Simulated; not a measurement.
Geometry relaxation, with input and output: BeCo (part 1 of 2)

System: BeCo (Pm-3m, 2 atoms in the cell).
Method: DFT PBEsol, scalar-relativistic, plane waves, PAW, spin-polarised.

The structure was made by swapping elements on the sites of another compound; it need not be a known phase. It belongs to a series of runs on one base structure; here: Mg -> Be, Rh -> Co on all its sites, cell and atoms relaxed. Figures and captions count atoms from 1; the log counts them from 0 in places.

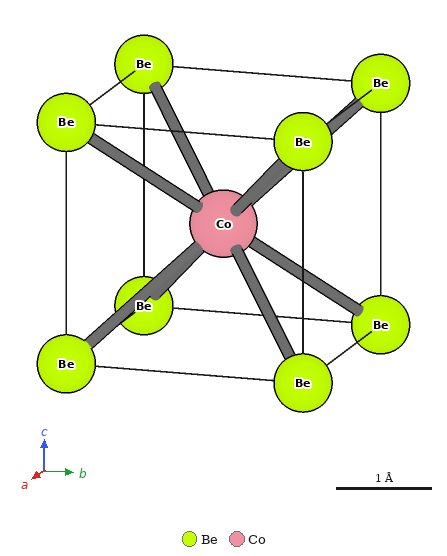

Fig. 1: The input geometry (ball-and-stick view of the cell of the calculation, seen slightly off an axis). An atom can appear more than once, as a periodic image. Near neighbours in the periodic cell (some may lie outside the picture): Be has 8 Co at 2.27 Å; Co has 8 Be at 2.27 Å.

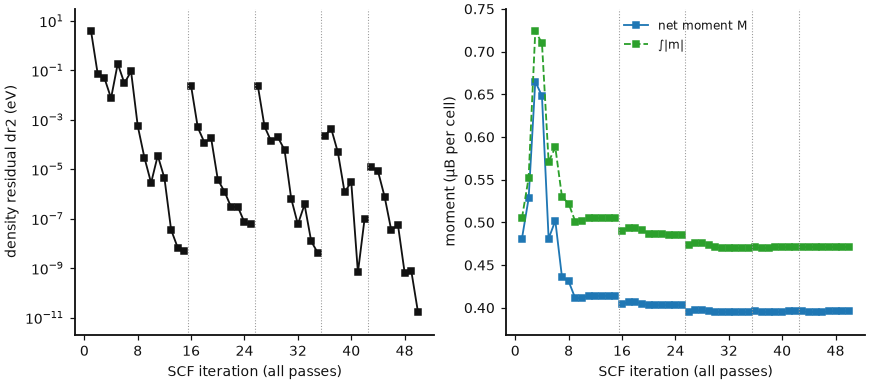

Fig. 2: Convergence of the self-consistent field: density residual dr2 and magnetic moment against the SCF iteration. The dotted lines part the SCF passes of the relaxation: geometry steps, rejected trials and re-solves on a re-selected basis. The 5 passes take 7 to 15 iterations each, 50 in all. The net moment goes from 0.5 to 0.4 μB per cell.

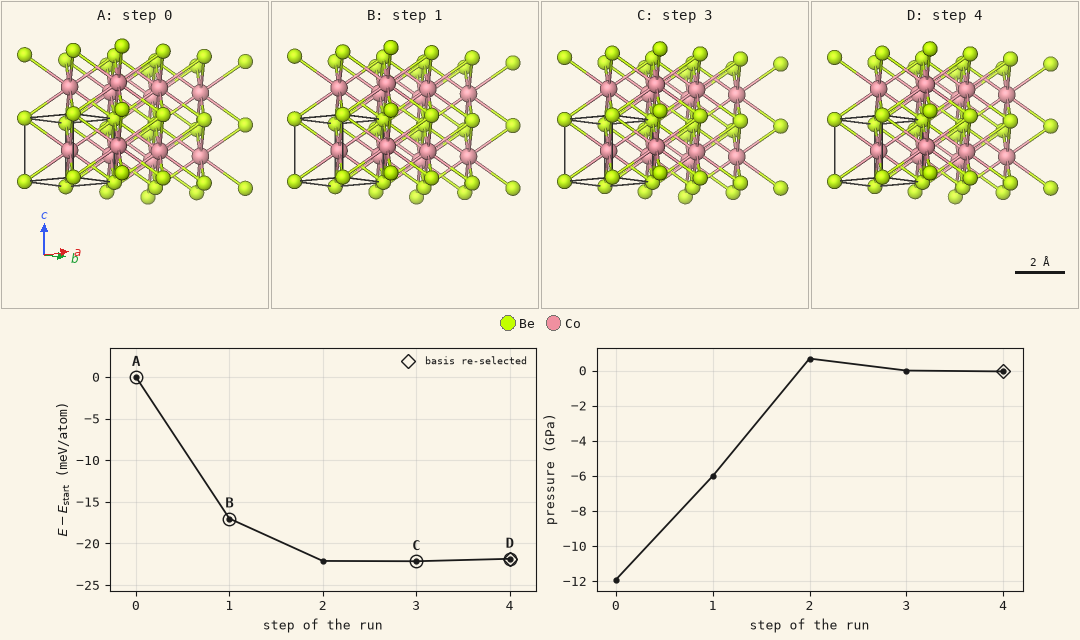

Fig. 3: Frames of the relaxation (ball-and-stick view of the cell of the calculation, repeated 2 × 3 × 2, seen at an oblique angle) above the curves, on which the letters mark them (the first geometry is step 0 here and step 1 in the log).

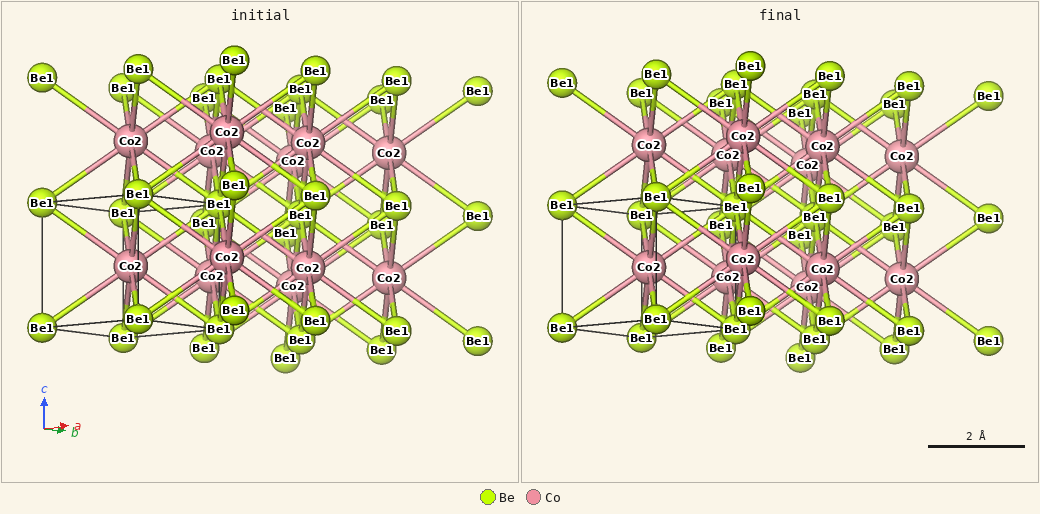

Fig. 4: Before (left) and after (right) the relaxation, at one scale (ball-and-stick view of the cell of the calculation, repeated 2 × 3 × 2, seen at an oblique angle). The atoms keep their places relative to the cell (all moves are under 0.005 Å). Cell: a = b = c 2.622 → 2.567 Å (−2.1 %). Volume −6.1 %. Among the contacts that change: Be1–Co2 2.271 → 2.223 Å. The space group stays Pm-3m (No. 221). The energy falls by 22.1 meV per atom in 3 geometry steps. All forces vanish by symmetry, so only the cell relaxes. The pressure goes from −11.91 to −0.05 GPa. A last SCF at the same geometry on a re-selected plane-wave basis shifts the energy by +0.3 meV per atom. (Atoms are counted from 1 in the order of the input.)

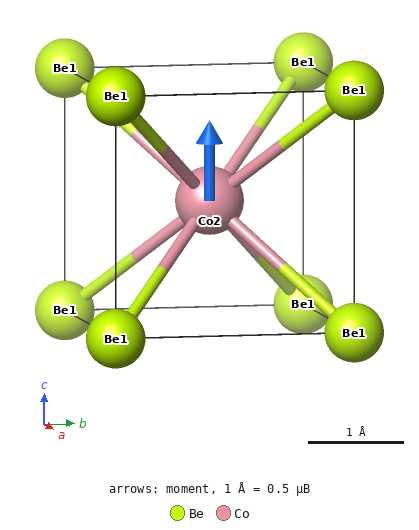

Fig. 5: Magnetic moments of the sites as blue arrows (ball-and-stick view of the cell of the calculation, seen slightly off an axis; atoms are numbered from 1 in the order of the input); small moments hardly show. The run is collinear, so the axis drawn is arbitrary. Site moments: Co2 (0.43 μB). They are counted near the atoms and needn't add up to the moment of the cell.

These pictures come from the run below.

The input
```yaml
crystal:
  lattice:
    - [2.6219501937, 0.0, 0.0]
    - [0.0, 2.6219501937, 0.0]
    - [0.0, 0.0, 2.6219501937]
  atoms:
    - { symbol: Be, position: [0.0, 0.0, 0.0] }
    - { symbol: Co, position: [0.5, 0.5, 0.5], spin: 0.43 }
basis:
  ecutwfc: 420
kpoints:
  mp_grid: { grid: [8, 8, 8] }
hamiltonian:
  xc: pbesol
scf:
  occupations: { method: gaussian, width: 0.1 }
output:
  forces: true
  stress: true
  eigenvalues: true
  populations: true
magnetization:
  spin_polarized: true
relax:
  adjacent_minimum: "off"
  f_tol: 0.05
  max_steps: 60
  cell: { stress_tol: 0.5 }
```

Run as:
```bash
dft run input.yaml --threads 1 --pin off --max-ram 2560MiB --backend cpu --events-out ev --progress --plain --runs-dir out
```

The program's output
```
Engine: dft, aarch64-unknown-linux-gnu
Pseudopotentials: kind: paw
Pseudopotential: Be, paw, valence charge 2, recommended cutoff 420 eV (normal), Be.paw
Pseudopotential: Co, paw, valence charge 17, recommended cutoff 420 eV (normal), Co.paw
Functional definition: PBEsol
  exchange = pbesol_x
  correlation = pbesol_c
Crystal: 2 atoms, lattice volume = 18.025 Å³
Basis set: ecut = 420 eV, 365 PW (Γ), exchange–correlation on 36×36×36 points (8 copies of the dense FFT grid, shifted against one another)
Bands: 14, of which v1, the nominal top of the filled ones, is band 10 counted from 1 (9 counted from 0)
Symmetry: 48 space group operations
Space group: Pm-3m (ITA 221), of the structure as read, at distance tolerance 2.6e-5 Å
Magnetic group: BNS 221.92 (UNI 1594), of the structure as read, at distance tolerance 2.6e-5 Å
k-points: 35 of 512
Non-local potential: Be, projectors of the file, l = 0: 2, l = 1: 2, l = 2: 1
Non-local potential: Co, projectors of the file, l = 0: 3, l = 1: 2, l = 2: 3, l = 3: 1
PAW form: soft (Blöchl's): semilocal exchange-correlation on the pseudo side does not see the compensation charge
PAW frozen core: Be, regenerated for the run's functional, and the local potential with it (the file was generated under x = pbe(κ = 0.804, μ = 0.2195149727645171), c = pbe(β = 0.06672455060314922))
PAW frozen core: Co, regenerated for the run's functional, and the local potential with it (the file was generated under x = pbe(κ = 0.804, μ = 0.2195149727645171), c = pbe(β = 0.06672455060314922))
PAW one-centre angular grid: Be, 110 points (default); XC on 64 Gauss nodes
PAW one-centre angular grid: Co, 590 points (default); XC on 64 Gauss nodes
Initial density: superposition of atomic densities (chi_scale 0.1, normalization cell)
Starting moments: Σ|m| = 0.43 μB on 1 of 2 sites
Initial wavefunctions: pseudopotential atomic-orbital guess
Functional: x = pbesol(κ = 0.804, μ = 0.12345679012345678), c = pbesol(β = 0.046)
SCF iter   1: F=—  HF=-5184.126004 eV  |F-HF|=—  |Δ(HF+E_count)|=         —  Δρ=1.00e-1 (↑8.12e-2 ↓1.00e-1)  dr2=3.84e0  dr2_m=1.96e-2  M=0.481 μB ∫|m|=0.505 μB  β_m=0.30  ethr=3.10e-3  ⟨swp⟩=4.8  Hψ=4823  notcnv=0
Mixer restart at iter 1: flushing history
preconditioner: auto → none  [metal: Δε(μ)=0.009 eV  Ē_g=9.301 eV  σ=0.100 eV  W_gap=0.05  n_scr=6 (ndim 8)  ℏωp=29.0 eV  f_vac=0.000  D(μ)=2.82/eV (n_scr^D=32)  sad-step TF]
SCF iter   2: F=—  HF=-5182.769826 eV  |F-HF|=—  |Δ(HF+E_count)|=    1.36e0  Δρ=2.09e-2 (↑1.72e-2 ↓2.09e-2)  dr2=7.09e-2  dr2_m=3.45e-2  M=0.528 μB ∫|m|=0.552 μB  β_m=0.31  ethr=3.10e-3  ⟨swp⟩=2.6  Hψ=2361  notcnv=0  defer=13
SCF iter   3: F=—  HF=-5183.135746 eV  |F-HF|=—  |Δ(HF+E_count)|=         —  Δρ=4.19e-2 (↑4.19e-2 ↓1.84e-2)  dr2=4.92e-2  dr2_m=1.42e-1  M=0.665 μB ∫|m|=0.724 μB  β_m=0.31  ethr=3.73e-4  ⟨swp⟩=2.7  Hψ=1842  notcnv=0  defer=13
Mixer restart at iter 3: flushing history
SCF iter   4: F=—  HF=-5183.477516 eV  |F-HF|=—  |Δ(HF+E_count)|=   3.42e-1  Δρ=2.28e-2 (↑2.28e-2 ↓1.47e-2)  dr2=7.43e-3  dr2_m=5.60e-2  M=0.648 μB ∫|m|=0.710 μB  β_m=0.51  ethr=2.59e-4  ⟨swp⟩=2.6  Hψ=1842  notcnv=0  defer=13
SCF iter   5: F=—  HF=-5183.841106 eV  |F-HF|=—  |Δ(HF+E_count)|=   3.64e-1  Δρ=3.05e-2 (↑8.73e-3 ↓3.05e-2)  dr2=1.85e-1  dr2_m=2.34e-2  M=0.481 μB ∫|m|=0.571 μB  β_m=0.37  ethr=3.91e-5  ⟨swp⟩=2.0  Hψ=2305  notcnv=0  defer=14  recentre
SCF iter   6: F=—  HF=-5183.851974 eV  |F-HF|=—  |Δ(HF+E_count)|=   1.09e-2  Δρ=1.53e-2 (↑3.69e-3 ↓1.53e-2)  dr2=3.02e-2  dr2_m=1.27e-2  M=0.502 μB ∫|m|=0.588 μB  β_m=0.68  ethr=3.91e-5  ⟨swp⟩=2.0  Hψ=1968  notcnv=0  defer=12
SCF iter   7: F=—  HF=-5183.905341 eV  |F-HF|=—  |Δ(HF+E_count)|=   5.34e-2  Δρ=2.01e-2 (↑6.81e-3 ↓2.01e-2)  dr2=9.02e-2  dr2_m=8.38e-3  M=0.436 μB ∫|m|=0.530 μB  β_m=0.45  ethr=3.91e-5  ⟨swp⟩=1.3  Hψ=1491  notcnv=0  defer=13
SCF iter   8: F=—  HF=-5183.913425 eV  |F-HF|=—  |Δ(HF+E_count)|=   8.08e-3  Δρ=1.77e-3 (↑1.77e-3 ↓8.22e-4)  dr2=5.59e-4  dr2_m=8.85e-5  M=0.431 μB ∫|m|=0.522 μB  β_m=0.91  ethr=3.91e-5  ⟨swp⟩=2.3  Hψ=1935  notcnv=0  defer=12
SCF iter   9: F=—  HF=-5183.938213 eV  |F-HF|=—  |Δ(HF+E_count)|=   2.48e-2  Δρ=4.29e-3 (↑4.29e-3 ↓3.89e-3)  dr2=2.94e-5  dr2_m=2.76e-3  M=0.411 μB ∫|m|=0.501 μB  β_m=0.91  ethr=2.94e-6  ⟨swp⟩=2.1  Hψ=2267  notcnv=0  defer=12
SCF iter  10: F=—  HF=-5183.938200 eV  |F-HF|=—  |Δ(HF+E_count)|=   1.36e-5  Δρ=3.16e-3 (↑3.16e-3 ↓3.08e-3)  dr2=2.79e-6  dr2_m=1.61e-3  M=0.412 μB ∫|m|=0.502 μB  β_m=0.95  ethr=1.55e-7  ⟨swp⟩=2.1  Hψ=1444  notcnv=0  defer=13
SCF iter  11: F=—  HF=-5183.938098 eV  |F-HF|=—  |Δ(HF+E_count)|=   1.02e-4  Δρ=3.97e-4 (↑3.97e-4 ↓1.29e-4)  dr2=3.54e-5  dr2_m=3.57e-6  M=0.414 μB ∫|m|=0.505 μB  β_m=0.79  ethr=1.47e-8  ⟨swp⟩=2.5  Hψ=1712  notcnv=0  defer=13
SCF iter  12: F=—  HF=-5183.938098 eV  |F-HF|=—  |Δ(HF+E_count)|=   1.80e-7  Δρ=3.59e-4 (↑1.83e-4 ↓3.59e-4)  dr2=4.35e-6  dr2_m=1.20e-5  M=0.414 μB ∫|m|=0.505 μB  β_m=0.89  ethr=1.47e-8  ⟨swp⟩=2.0  Hψ=1649  notcnv=0  defer=13
SCF iter  13: F=—  HF=-5183.938099 eV  |F-HF|=—  |Δ(HF+E_count)|=   4.85e-7  Δρ=3.86e-5 (↑3.86e-5 ↓2.31e-5)  dr2=3.54e-8  dr2_m=1.53e-7  M=0.414 μB ∫|m|=0.505 μB  β_m=0.95  ethr=1.47e-8  ⟨swp⟩=2.2  Hψ=1319  notcnv=0  defer=13
SCF iter  14: F=—  HF=-5183.938099 eV  |F-HF|=—  |Δ(HF+E_count)|=   1.40e-8  Δρ=5.52e-6 (↑2.11e-6 ↓5.52e-6)  dr2=6.60e-9  dr2_m=5.57e-10  M=0.414 μB ∫|m|=0.505 μB  β_m=0.94  ethr=1.86e-10  ⟨swp⟩=1.9  Hψ=1338  notcnv=0  defer=13
SCF iter  15: F=-5183.938099 eV  HF=-5183.938099 eV  |F-HF|=4.25e-9  |Δ(HF+E_count)|=  9.40e-10  Δρ=3.57e-6 (↑2.66e-6 ↓3.57e-6)  dr2=5.10e-9  dr2_m=3.90e-11  M=0.414 μB ∫|m|=0.505 μB  ethr=3.47e-11  ⟨swp⟩=2.5  Hψ=2659  notcnv=0
SCF 1 converged in 15 iterations: F = -5183.938099 eV  dr2 = 5.10e-9
  greatest PAW one-centre occupation: 1.000 electrons in one spin orbital (limit 2), on the Co atom at site 1 (counted from 0), in its partial waves of l = 1
relax step   1: F+E_penalty+E_count = -5183.93809866 eV  Δ(F+E_penalty+E_count) = +0.000e0 eV  max|allowed force component| = 5.936e-29 eV/Å  Δτ_max = 0.0000 Å  P = -11.914 GPa  Ω = 18.025 Å³  (15 SCF iters, dr2 threshold 1.00e-7 eV, accepted)
Crystal: 2 atoms, lattice volume = 17.431 Å³
Basis set: ecut = 420 eV, 341 PW (Γ), exchange–correlation on 36×36×36 points (8 copies of the dense FFT grid, shifted against one another)
Initial density: handed on by an earlier stage of this run
Starting moments: Σ|m| = 0.43 μB on 1 of 2 sites; this step starts from the density that it was given
Initial wavefunctions: those handed on with the density
iter 1 solved again at ethr=1.19e-4 eV; its pass at ethr=3.10e-3 eV (dr2=2.26e-2 eV) is discarded
SCF iter   1: F=—  HF=-5183.977615 eV  |F-HF|=—  |Δ(HF+E_count)|=         —  Δρ=7.88e-3 (↑7.88e-3 ↓5.47e-3)  dr2=2.29e-2  dr2_m=2.55e-4  M=0.404 μB ∫|m|=0.490 μB  β_m=0.30  ethr=1.19e-4  ⟨swp⟩=1.0  Hψ=6162  notcnv=0
preconditioner: auto → none  [metal: Δε(μ)=0.014 eV  Ē_g=10.004 eV  σ=0.100 eV  W_gap=0.08  n_scr=6 (ndim 8)  ℏωp=29.5 eV  f_vac=0.000  D(μ)=1.91/eV (n_scr^D=26)]
SCF iter   2: F=—  HF=-5183.969009 eV  |F-HF|=—  |Δ(HF+E_count)|=   8.61e-3  Δρ=1.92e-3 (↑1.40e-3 ↓1.92e-3)  dr2=4.86e-4  dr2_m=2.62e-5  M=0.407 μB ∫|m|=0.494 μB  β_m=0.29  ethr=1.19e-4  ⟨swp⟩=2.1  Hψ=1619  notcnv=0
SCF iter   3: F=—  HF=-5183.969548 eV  |F-HF|=—  |Δ(HF+E_count)|=   5.39e-4  Δρ=1.16e-3 (↑6.89e-4 ↓1.16e-3)  dr2=1.19e-4  dr2_m=2.70e-5  M=0.407 μB ∫|m|=0.493 μB  β_m=0.49  ethr=2.56e-6  ⟨swp⟩=2.2  Hψ=1536  notcnv=0
SCF iter   4: F=—  HF=-5183.970861 eV  |F-HF|=—  |Δ(HF+E_count)|=   1.31e-3  Δρ=9.50e-4 (↑3.13e-4 ↓9.50e-4)  dr2=1.79e-4  dr2_m=1.78e-5  M=0.405 μB ∫|m|=0.491 μB  β_m=0.58  ethr=6.27e-7  ⟨swp⟩=2.0  Hψ=1645  notcnv=0
SCF iter   5: F=—  HF=-5183.972003 eV  |F-HF|=—  |Δ(HF+E_count)|=   1.14e-3  Δρ=2.18e-4 (↑7.95e-5 ↓2.18e-4)  dr2=3.79e-6  dr2_m=1.19e-6  M=0.403 μB ∫|m|=0.487 μB  β_m=0.69  ethr=6.27e-7  ⟨swp⟩=2.0  Hψ=1647  notcnv=0
SCF iter   6: F=—  HF=-5183.972097 eV  |F-HF|=—  |Δ(HF+E_count)|=   9.39e-5  Δρ=7.62e-5 (↑3.79e-5 ↓7.62e-5)  dr2=1.24e-6  dr2_m=1.14e-7  M=0.403 μB ∫|m|=0.486 μB  β_m=0.84  ethr=2.00e-8  ⟨swp⟩=2.1  Hψ=1715  notcnv=0
SCF iter   7: F=—  HF=-5183.972106 eV  |F-HF|=—  |Δ(HF+E_count)|=   8.94e-6  Δρ=3.99e-5 (↑7.20e-6 ↓3.99e-5)  dr2=2.92e-7  dr2_m=6.36e-8  M=0.403 μB ∫|m|=0.486 μB  β_m=0.92  ethr=6.54e-9  ⟨swp⟩=2.0  Hψ=1669  notcnv=0
SCF iter   8: F=—  HF=-5183.972107 eV  |F-HF|=—  |Δ(HF+E_count)|=   9.98e-7  Δρ=2.91e-5 (↑2.20e-5 ↓2.91e-5)  dr2=3.02e-7  dr2_m=2.24e-9  M=0.403 μB ∫|m|=0.485 μB  β_m=0.94  ethr=1.54e-9  ⟨swp⟩=2.2  Hψ=1666  notcnv=0
SCF iter   9: F=—  HF=-5183.972107 eV  |F-HF|=—  |Δ(HF+E_count)|=   3.26e-7  Δρ=1.34e-5 (↑1.13e-5 ↓1.34e-5)  dr2=7.02e-8  dr2_m=2.05e-10  M=0.403 μB ∫|m|=0.485 μB  β_m=0.97  ethr=1.54e-9  ⟨swp⟩=2.0  Hψ=1335  notcnv=0
SCF iter  10: F=-5183.972107 eV  HF=-5183.972107 eV  |F-HF|=5.05e-8  |Δ(HF+E_count)|=   8.37e-8  Δρ=1.17e-5 (↑9.74e-6 ↓1.17e-5)  dr2=5.92e-8  dr2_m=1.69e-10  M=0.403 μB ∫|m|=0.485 μB  ethr=3.70e-10  ⟨swp⟩=1.9  Hψ=3121  notcnv=0
SCF 2 converged in 10 iterations: F = -5183.972107 eV  dr2 = 5.92e-8
  greatest PAW one-centre occupation: 1.001 electrons in one spin orbital (limit 2), on the Co atom at site 1 (counted from 0), in its partial waves of l = 1
relax step   2: F+E_penalty+E_count = -5183.97210695 eV  Δ(F+E_penalty+E_count) = -3.401e-2 eV  max|allowed force component| = 2.104e-30 eV/Å  Δτ_max = 0.0000 Å  P = -6.012 GPa  Ω = 17.431 Å³  energy of the carried Pulay correction = +4.448e-4 eV  (10 SCF iters, dr2 threshold 2.00e-7 eV, accepted)
Crystal: 2 atoms, lattice volume = 16.864 Å³
iter 1 solved again at ethr=1.22e-4 eV; its pass at ethr=3.10e-3 eV (dr2=2.33e-2 eV) is discarded
```

Timing: the PBEsol cell relaxation behind this (2 atoms in its input) needed 10 s (wall time) on one thread of Arm Neoverse V1, with a peak memory of 0.28 GiB. The host was shared with other jobs. The program was a development build.
